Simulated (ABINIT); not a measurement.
# CsSnBr3 (Pm-3m): G0W0 in ABINIT against the bands in the self-energy

Wanted: the cheapest bands in the self-energy that holds the gap of CsSnBr3 (Pm-3m).

Calculated with ABINIT 10.8.3; PBE and many-body steps on it, plane waves.

## (1) Starting point

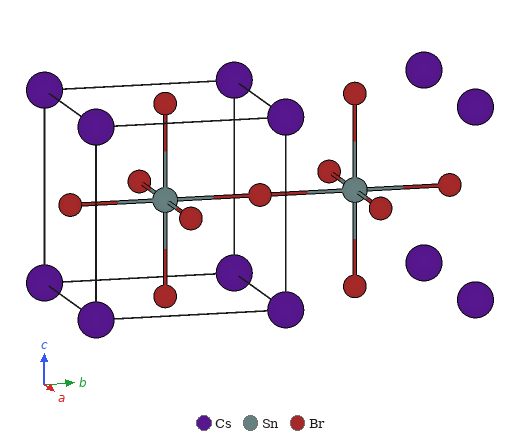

The cell as given, slightly off an axis (caesium purple, tin teal, bromine red). 1×2×1 cells are drawn. Some periodic images of atoms are drawn too.

The cell and positions are those that the Materials Project relaxed with its own functionals (PBE, PBE+U or r2SCAN), kept fixed. Spin-orbit coupling is left out unless a step names it.

## (2) Screening, 2×2×2 mesh, 616 bands, screening to 217.7 eV

This step: ABINIT 10.8.3; RPA screening on PBE, plane waves, norm-conserving pseudopotentials.

The RPA dielectric matrix is built and inverted for each q.

Contents of run.abi:

```
acell 3*1.0 Angstrom
rprim 
  5.839005610000 0.000000000000 0.000000000000
  0.000000000000 5.839005610000 0.000000000000
  0.000000000000 0.000000000000 5.839005610000
ntypat 3
znucl 55 50 35
natom 5
typat 1 2 3 3 3
xred 
  0.000000000000 0.000000000000 0.000000000000
  0.500000000000 0.500000000000 0.500000000000
  0.500000000000 0.000000000000 0.500000000000
  0.500000000000 0.500000000000 0.000000000000
  0.000000000000 0.500000000000 0.500000000000
pp_dirpath "pseudos"
pseudos "Cs.upf, Sn.upf, Br.upf"
ecut 32
ngkpt 2 2 2
nshiftk 1
shiftk 0 0 0
kptopt 1
chksymbreak 0
istwfk *1
occopt 1
irdwfk 1
optdriver 3
nband 616
ecuteps 8
inclvkb 2
awtr 1
symchi 1
indata_prefix "in"
outdata_prefix "out"
tmpdata_prefix "tmp"
```

Launch:

```console
> OMP_NUM_THREADS=1 mpirun -n 8 abinit run.abi > log
```

The log of the run:

```text
.Version 10.8.3 of ABINIT. v10.8.2 released Aug 2026.

 Symmetries : space group Pm -3 m (#221); Bravais cP (primitive cubic)
[... echo of the input left out ...]
== DATASET  1 ==================================================================
-   mpi_nproc: 8, omp_nthreads: 1 (-1 if OMP is not activated)

--- !DatasetInfo
iteration_state: {dtset: 1, }
dimensions: {natom: 5, nkpt: 4, mband: 616, nsppol: 1, nspinor: 1, nspden: 1, mpw: 11656, }
cutoff_energies: {ecut:  32.0, pawecutdg:  -1.0, }
electrons: {nelect:   4.40000000E+01, charge:   0.00000000E+00, occopt:   1.00000000E+00, tsmear:   1.00000000E-02, }

 SCREENING: Calculation of the susceptibility and dielectric matrices

 Based on a program developped by R.W. Godby, V. Olevano, G. Onida, and L. Reining.
 Incorporated in ABINIT by V. Olevano, G.-M. Rignanese, and M. Torrent.
.Using double precision arithmetic ; gwpc =  8

[... cell and pseudopotentials left out ...]
--------------------------------------------------------------------------------

 ==== K-mesh for the wavefunctions ====
 Number of points in the irreducible wedge :     4
[... list of points left out ...]
 Together with 48 symmetry operations and time-reversal symmetry
 yields     8 points in the full Brillouin Zone.

 ==== Q-mesh for the screening function ====
 Number of points in the irreducible wedge :     4
[... list of points left out ...]
 Together with 48 symmetry operations and time-reversal symmetry
 yields     8 points in the full Brillouin Zone.

 setmesh: FFT mesh size selected  =    45x   45x   45
          total number of points  =        91125

 vcoul_init : cutoff-mode = AUXILIARY_FUNCTION
 q-points for optical limit:   1
     1)      0.000010    0.000020    0.000030

- screening: taking advantage of time-reversal symmetry
- Maximum band index for partially occupied states nbvw = 22
- Remaining bands to be divided among processors   nbcw = 594
- Number of bands treated by each node ~74

 Number of electrons calculated from density =   44.0000; Expected =   44.0000
 average of density, n =  0.032752
 r_s =    1.9389
 omega_plasma =   17.4572 [eV]

 calculating chi0 at frequencies [eV] :
  1    0.000000E+00    0.000000E+00
  2    0.000000E+00    1.745723E+01

--------------------------------------------------------------------------------
  q-point number  1        q = ( 0.000000, 0.000000, 0.000000) [r.l.u.]
--------------------------------------------------------------------------------
[... chi0 elements left out ...]
 For q-point:  0.000010 0.000020 0.000030
  dielectric constant = 109.9804
  dielectric constant without local fields = 137.1858

  Average fulfillment of the sum rule on Im[epsilon] for q-point    1 :    106.07  [%]
[... wings left out ...]
  q-point number  2        q = ( 0.500000, 0.000000, 0.000000) [r.l.u.]
--------------------------------------------------------------------------------
[... chi0 elements left out ...]
  Average fulfillment of the sum rule on Im[epsilon] for q-point    2 :    111.00  [%]

 [... 2 further q-points ...]
```

Elapsed: 6.6 min, on 8 MPI ranks of Intel Xeon Platinum 8488C (Sapphire Rapids), shared host; peak memory 7.1 GiB.

This step gave:

```yaml
eps_infinity_with_local_fields_on_this_mesh_along_the_program_s_q_direction: 110.0
the_same_without_local_fields: 137.2
plasma_frequency: 17.46 eV
plane_waves_in_the_screening_matrix: 1419
```

Local fields lower ε∞ by 20 %. The value itself is an artefact of the mesh, where one narrow direct gap carries too much weight.

## (3) 30 bands

This step: G0W0 on PBE, plane waves, norm-conserving pseudopotentials.

Changes to run.abi since step 2:

```diff
@@ -26,8 +26,17 @@
 irdwfk 1
-optdriver 3
-nband 616
+optdriver 4
+nband 30
+gwcalctyp 0
+ecutsigx 32
+symsigma 1
+nkptgw 2
+kptgw 
+  0.5000000000 0.5000000000 0.5000000000
+  0.0000000000 0.0000000000 0.0000000000
+bdgw 
+  19 25
+  20 25
 ecuteps 8
-inclvkb 2
-awtr 1
-symchi 1
+irdscr 1
+ppmodel 1
 indata_prefix "in"
```

The log of the run:

```text
.Version 10.8.3 of ABINIT. v10.8.2 released Aug 2026.

 Symmetries : space group Pm -3 m (#221); Bravais cP (primitive cubic)
[... echo of the input left out ...]
== DATASET  1 ==================================================================
-   mpi_nproc: 8, omp_nthreads: 1 (-1 if OMP is not activated)

--- !DatasetInfo
iteration_state: {dtset: 1, }
dimensions: {natom: 5, nkpt: 4, mband: 30, nsppol: 1, nspinor: 1, nspden: 1, mpw: 11656, }
cutoff_energies: {ecut:  32.0, pawecutdg:  -1.0, }
electrons: {nelect:   4.40000000E+01, charge:   0.00000000E+00, occopt:   1.00000000E+00, tsmear:   1.00000000E-02, }

 SIGMA: Calculation of the GW corrections

 Based on a program developped by R.W. Godby, V. Olevano, G. Onida, and L. Reining.
 Incorporated in ABINIT by V. Olevano, G.-M. Rignanese, and M. Torrent.
.Using double precision arithmetic ; gwpc =  8

[... cell and pseudopotentials left out ...]
--------------------------------------------------------------------------------

 ==== K-mesh for the wavefunctions ====
 Number of points in the irreducible wedge :     4
[... list of points left out ...]
 Together with 48 symmetry operations and time-reversal symmetry
 yields     8 points in the full Brillouin Zone.

 ==== Q-mesh for screening function ====
 Number of points in the irreducible wedge :     4
[... list of points left out ...]
 Together with 48 symmetry operations and time-reversal symmetry
 yields     8 points in the full Brillouin Zone.

 vcoul_init : cutoff-mode = AUXILIARY_FUNCTION
 q-points for optical limit:   1
     1)      0.000010    0.000020    0.000030
 setmesh: FFT mesh size selected  =    60x   60x   60
          total number of points  =       216000

 Number of electrons calculated from density =   44.0000; Expected =   44.0000
 average of density, n =  0.032752
 r_s =    1.9389
 omega_plasma =   17.4572 [eV]

 === KS Band Gaps ===
  >>>> For spin  1
   Minimum direct gap =   0.5043 [eV], located at k-point      :   0.5000  0.5000  0.5000
   Fundamental gap    =   0.5043 [eV], Top of valence bands at :   0.5000  0.5000  0.5000
                                       Bottom of conduction at :   0.5000  0.5000  0.5000
 SIGMA fundamental parameters:
 PLASMON POLE MODEL  1
 number of plane-waves for SigmaX                11633
 number of plane-waves for SigmaC and W           1419
 number of plane-waves for wavefunctions         11633
 number of bands                                    30
 number of independent spin polarizations            1
 number of spinorial components                      1
 number of k-points in IBZ                           4
 number of q-points in IBZ                           4
 number of symmetry operations                      48
 number of k-points in BZ                            8
 number of q-points in BZ                            8
 number of frequencies for dSigma/dE                 9
 frequency step for dSigma/dE [eV]                0.25
 number of omega for Sigma on real axis              0
 max omega for Sigma on real axis  [eV]           0.00
 zcut for avoiding poles [eV]                     0.10

 EPSILON^-1 parameters (SCR file):
 dimension of the eps^-1 matrix on file           1419
 dimension of the eps^-1 matrix used              1419
 number of plane-waves for wavefunctions         11633
 number of bands                                   616
 number of q-points in IBZ                           4
 number of frequencies                               2
 number of real frequencies                          1
 number of imag frequencies                          1

 matrix elements of self-energy operator (all in [eV])

 Perturbative Calculation

--- !SelfEnergy_ee
iteration_state: {dtset: 1, }
kpoint     : [   0.500,    0.500,    0.500, ]
spin       : 1
KS_gap     :    0.504
QP_gap     :    0.807
Delta_QP_KS:    0.303
data: !SigmaeeData |
     Band     E0 <VxcDFT>   SigX SigC(E0)      Z dSigC/dE  Sig(E)    E-E0       E
       19   0.267 -12.879 -16.393   4.521   0.788  -0.268 -12.085   0.794   1.061
       20   0.267 -12.879 -16.393   4.521   0.788  -0.268 -12.085   0.794   1.061
       21   0.267 -12.879 -16.393   4.521   0.788  -0.268 -12.085   0.794   1.061
       22   2.753 -13.763 -15.479   3.147   0.805  -0.242 -12.611   1.152   3.905
       23   3.258  -9.757  -6.396  -1.586   0.820  -0.220  -8.302   1.454   4.712
       24   3.258  -9.757  -6.396  -1.586   0.820  -0.220  -8.302   1.454   4.712
[...]
--- !SelfEnergy_ee
iteration_state: {dtset: 1, }
kpoint     : [   0.000,    0.000,    0.000, ]
spin       : 1
KS_gap     :    5.112
QP_gap     :    5.661
Delta_QP_KS:    0.549
data: !SigmaeeData |
     Band     E0 <VxcDFT>   SigX SigC(E0)      Z dSigC/dE  Sig(E)    E-E0       E
[...]
23   5.013  -6.093  -2.558  -2.036   0.859  -0.164  -4.805   1.287   6.300
       24   6.058  -6.382  -2.748  -1.820   0.864  -0.158  -4.815   1.567   7.625
       25   6.058  -6.382  -2.748  -1.820   0.864  -0.158  -4.815   1.567   7.625

== END DATASET(S) ==============================================================
================================================================================

 -outvars: echo values of variables after computation  --------
           etotal      0.0000000000E+00
            nband          30
             nkpt           4
          spgroup         221
 [... the other variables as echoed above ...]

 Calculation completed.
```

It took 26 s on 8 MPI ranks; peak memory 6.2 GiB; 3.5 min of CPU time.

This step gave:

| Property | Result |
| --- | --- |
| G0W0 gap on the points computed | 0.8070 eV |
| starting gap on the mesh | 0.5042 eV |
| k of the valence top | 0.5, 0.5, 0.5 |
| k of the conduction bottom | 0.5, 0.5, 0.5 |
| Z at the valence top | 0.805 |
| Z at the conduction bottom | 0.82 |
| least direct G0W0 gap on the computed points | 0.8070 eV |

## (4) 40 bands

Changes to run.abi since step 3:

```diff
@@ -27,3 +27,3 @@
 optdriver 4
-nband 30
+nband 40
 gwcalctyp 0
```

The log of the run:

```text
.Version 10.8.3 of ABINIT. v10.8.2 released Aug 2026.

 Symmetries : space group Pm -3 m (#221); Bravais cP (primitive cubic)
[... echo of the input left out ...]
== DATASET  1 ==================================================================
-   mpi_nproc: 8, omp_nthreads: 1 (-1 if OMP is not activated)

--- !DatasetInfo
iteration_state: {dtset: 1, }
dimensions: {natom: 5, nkpt: 4, mband: 40, nsppol: 1, nspinor: 1, nspden: 1, mpw: 11656, }
cutoff_energies: {ecut:  32.0, pawecutdg:  -1.0, }
electrons: {nelect:   4.40000000E+01, charge:   0.00000000E+00, occopt:   1.00000000E+00, tsmear:   1.00000000E-02, }

 SIGMA: Calculation of the GW corrections

 Based on a program developped by R.W. Godby, V. Olevano, G. Onida, and L. Reining.
 Incorporated in ABINIT by V. Olevano, G.-M. Rignanese, and M. Torrent.
.Using double precision arithmetic ; gwpc =  8

[... cell and pseudopotentials left out ...]
--------------------------------------------------------------------------------

 ==== K-mesh for the wavefunctions ====
 Number of points in the irreducible wedge :     4
[... list of points left out ...]
 Together with 48 symmetry operations and time-reversal symmetry
 yields     8 points in the full Brillouin Zone.

 ==== Q-mesh for screening function ====
 Number of points in the irreducible wedge :     4
[... list of points left out ...]
 Together with 48 symmetry operations and time-reversal symmetry
 yields     8 points in the full Brillouin Zone.

 vcoul_init : cutoff-mode = AUXILIARY_FUNCTION
 q-points for optical limit:   1
     1)      0.000010    0.000020    0.000030
 setmesh: FFT mesh size selected  =    60x   60x   60
          total number of points  =       216000

 Number of electrons calculated from density =   44.0000; Expected =   44.0000
[...]
number of omega for Sigma on real axis              0
 max omega for Sigma on real axis  [eV]           0.00
 zcut for avoiding poles [eV]                     0.10

 EPSILON^-1 parameters (SCR file):
 dimension of the eps^-1 matrix on file           1419
 dimension of the eps^-1 matrix used              1419
 number of plane-waves for wavefunctions         11633
 number of bands                                   616
 number of q-points in IBZ                           4
 number of frequencies                               2
 number of real frequencies                          1
 number of imag frequencies                          1

 matrix elements of self-energy operator (all in [eV])

 Perturbative Calculation

--- !SelfEnergy_ee
iteration_state: {dtset: 1, }
kpoint     : [   0.500,    0.500,    0.500, ]
spin       : 1
KS_gap     :    0.504
QP_gap     :    0.739
Delta_QP_KS:    0.234
data: !SigmaeeData |
     Band     E0 <VxcDFT>   SigX SigC(E0)      Z dSigC/dE  Sig(E)    E-E0       E
       19   0.267 -12.879 -16.393   4.215   0.782  -0.278 -12.331   0.548   0.815
       20   0.267 -12.879 -16.393   4.215   0.782  -0.278 -12.331   0.548   0.815
       21   0.267 -12.879 -16.393   4.215   0.782  -0.278 -12.331   0.548   0.815
[...]
--- !SelfEnergy_ee
iteration_state: {dtset: 1, }
kpoint     : [   0.000,    0.000,    0.000, ]
spin       : 1
KS_gap     :    5.112
QP_gap     :    5.313
Delta_QP_KS:    0.201
data: !SigmaeeData |
     Band     E0 <VxcDFT>   SigX SigC(E0)      Z dSigC/dE  Sig(E)    E-E0       E
[...]
24   6.058  -6.382  -2.748  -2.486   0.842  -0.187  -5.416   0.967   7.025
       25   6.058  -6.382  -2.748  -2.486   0.842  -0.187  -5.416   0.967   7.025

== END DATASET(S) ==============================================================
================================================================================

 -outvars: echo values of variables after computation  --------
           etotal      0.0000000000E+00
            nband          40
             nkpt           4
          spgroup         221
 [... the other variables as echoed above ...]

 Calculation completed.
```

Elapsed: 32 s, on 8 MPI ranks; peak memory 6.2 GiB.

Numbers from this step:

```
G0W0 gap on the points computed              : 0.7380 eV
starting gap on the mesh                     : 0.5042 eV
k of the valence top                         : 0.5, 0.5, 0.5
k of the conduction bottom                   : 0.5, 0.5, 0.5
Z at the valence top                         : 0.799
Z at the conduction bottom                   : 0.811
least direct G0W0 gap on the computed points : 0.7380 eV
```

## (5) 75 bands

Changes to run.abi since step 4:

```diff
@@ -27,3 +27,3 @@
 optdriver 4
-nband 40
+nband 75
 gwcalctyp 0
```

The log of the run:

```text
.Version 10.8.3 of ABINIT. v10.8.2 released Aug 2026.

 Symmetries : space group Pm -3 m (#221); Bravais cP (primitive cubic)
[... echo of the input left out ...]
== DATASET  1 ==================================================================
-   mpi_nproc: 8, omp_nthreads: 1 (-1 if OMP is not activated)

--- !DatasetInfo
iteration_state: {dtset: 1, }
dimensions: {natom: 5, nkpt: 4, mband: 75, nsppol: 1, nspinor: 1, nspden: 1, mpw: 11656, }
cutoff_energies: {ecut:  32.0, pawecutdg:  -1.0, }
electrons: {nelect:   4.40000000E+01, charge:   0.00000000E+00, occopt:   1.00000000E+00, tsmear:   1.00000000E-02, }

 SIGMA: Calculation of the GW corrections

 Based on a program developped by R.W. Godby, V. Olevano, G. Onida, and L. Reining.
 Incorporated in ABINIT by V. Olevano, G.-M. Rignanese, and M. Torrent.
.Using double precision arithmetic ; gwpc =  8

[... cell and pseudopotentials left out ...]
--------------------------------------------------------------------------------

 ==== K-mesh for the wavefunctions ====
 Number of points in the irreducible wedge :     4
[... list of points left out ...]
 Together with 48 symmetry operations and time-reversal symmetry
 yields     8 points in the full Brillouin Zone.

 ==== Q-mesh for screening function ====
 Number of points in the irreducible wedge :     4
[... list of points left out ...]
 Together with 48 symmetry operations and time-reversal symmetry
 yields     8 points in the full Brillouin Zone.

 vcoul_init : cutoff-mode = AUXILIARY_FUNCTION
 q-points for optical limit:   1
     1)      0.000010    0.000020    0.000030
 setmesh: FFT mesh size selected  =    60x   60x   60
          total number of points  =       216000

 Number of electrons calculated from density =   44.0000; Expected =   44.0000
[...]
number of omega for Sigma on real axis              0
 max omega for Sigma on real axis  [eV]           0.00
 zcut for avoiding poles [eV]                     0.10

 EPSILON^-1 parameters (SCR file):
 dimension of the eps^-1 matrix on file           1419
 dimension of the eps^-1 matrix used              1419
 number of plane-waves for wavefunctions         11633
 number of bands                                   616
 number of q-points in IBZ                           4
 number of frequencies                               2
 number of real frequencies                          1
 number of imag frequencies                          1

 matrix elements of self-energy operator (all in [eV])

 Perturbative Calculation

--- !SelfEnergy_ee
iteration_state: {dtset: 1, }
kpoint     : [   0.500,    0.500,    0.500, ]
spin       : 1
KS_gap     :    0.504
QP_gap     :    0.818
Delta_QP_KS:    0.314
data: !SigmaeeData |
     Band     E0 <VxcDFT>   SigX SigC(E0)      Z dSigC/dE  Sig(E)    E-E0       E
       19   0.267 -12.879 -16.393   3.485   0.772  -0.296 -12.901  -0.022   0.245
       20   0.267 -12.879 -16.393   3.485   0.772  -0.296 -12.901  -0.022   0.245
       21   0.267 -12.879 -16.393   3.485   0.772  -0.296 -12.901  -0.022   0.245
[...]
--- !SelfEnergy_ee
iteration_state: {dtset: 1, }
kpoint     : [   0.000,    0.000,    0.000, ]
spin       : 1
KS_gap     :    5.112
QP_gap     :    5.504
Delta_QP_KS:    0.392
data: !SigmaeeData |
     Band     E0 <VxcDFT>   SigX SigC(E0)      Z dSigC/dE  Sig(E)    E-E0       E
[...]
24   6.058  -6.382  -2.748  -3.062   0.829  -0.206  -5.907   0.475   6.533
       25   6.058  -6.382  -2.748  -3.062   0.829  -0.206  -5.907   0.475   6.533

== END DATASET(S) ==============================================================
================================================================================

 -outvars: echo values of variables after computation  --------
           etotal      0.0000000000E+00
            nband          75
             nkpt           4
          spgroup         221
 [... the other variables as echoed above ...]

 Calculation completed.
```

Run time: 75 s. Hardware: 8 MPI ranks; peak memory 6.4 GiB; 9.9 min of CPU time.

Numbers from this step:

```yaml
g0w0_gap_on_the_points_computed: 0.8180 eV
starting_gap_on_the_mesh: 0.5042 eV
k_of_the_valence_top: 0.5, 0.5, 0.5
k_of_the_conduction_bottom: 0.5, 0.5, 0.5
z_at_the_valence_top: 0.786
z_at_the_conduction_bottom: 0.799
least_direct_g0w0_gap_on_the_computed_points: 0.8180 eV
```

(Part 1 of 2 ends here.)

[Paths, hosts, dates, memory and timing lines, banners, echoed tables and standing remarks are left out of the program output.]

[Logs are printed without paths, hosts, clocks, repeated set-up lines and the standing remarks that a program may print on its own settings, such as how far it seeks lower states.]

[Runs of the session that timed out or met a known fault of the program may be left out.]

[Hosts, paths, dates, database ids (printed as entryN), source tags and the programs' standing remarks are cut or masked in the printed files.]

[G0W0 gaps are taken among the corrected bands and points alone; a level outside them can change the order at an edge.]

[Where the unnamed code stands beside ABINIT at settings called matched, ABINIT's density can come from a denser mesh and the files from another edition; pairs whose starting gaps differed by over 0.03 eV were left out, so agreement reads better than it is.]
